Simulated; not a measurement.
# Which axis? Three views of MgH₂

MgH₂, tetragonal, space group P4₂/mnm (No. 136), a = 4.477 Å and c = 3.008 Å. This is the relaxed structure, by PBEsol.

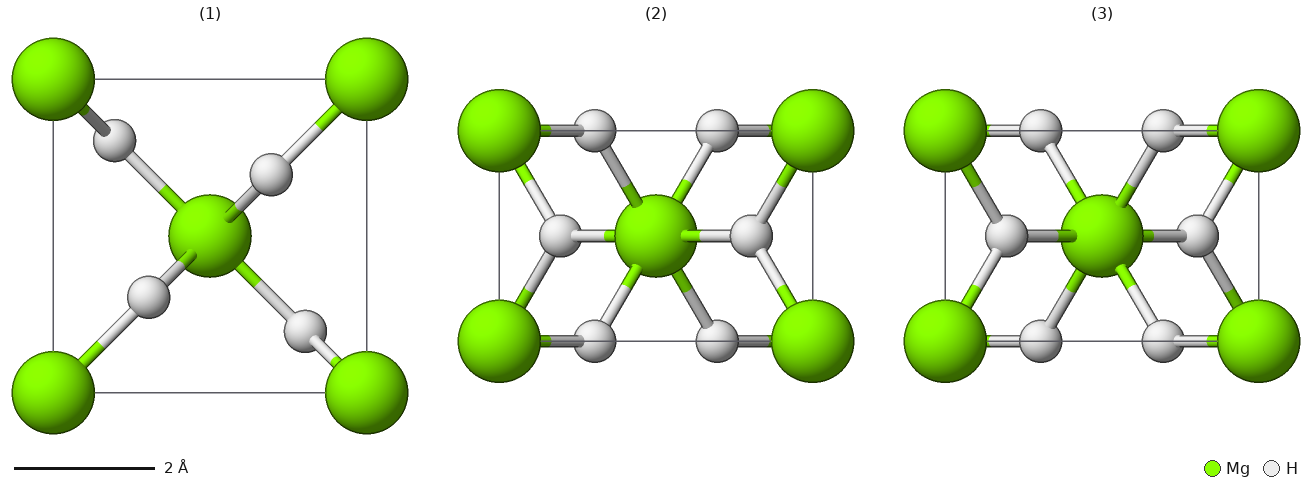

**Which panel looks down c?** Panel (1). Down c the outline of a tetragonal cell is a square, 4.48 Å on a side. The other two show rectangles of 4.48 by 3.01 Å.

Atoms that lie behind one another merge in such a view: the 15 balls drawn show at 11 places down a, 11 places down b and 9 places down c.

The run (cell relaxation, PBEsol, MgH2, 6 atoms, k-mesh 6×6×9, cutoff 420 eV) took 1.7 s on 4 threads of Arm Neoverse V2, shared host.
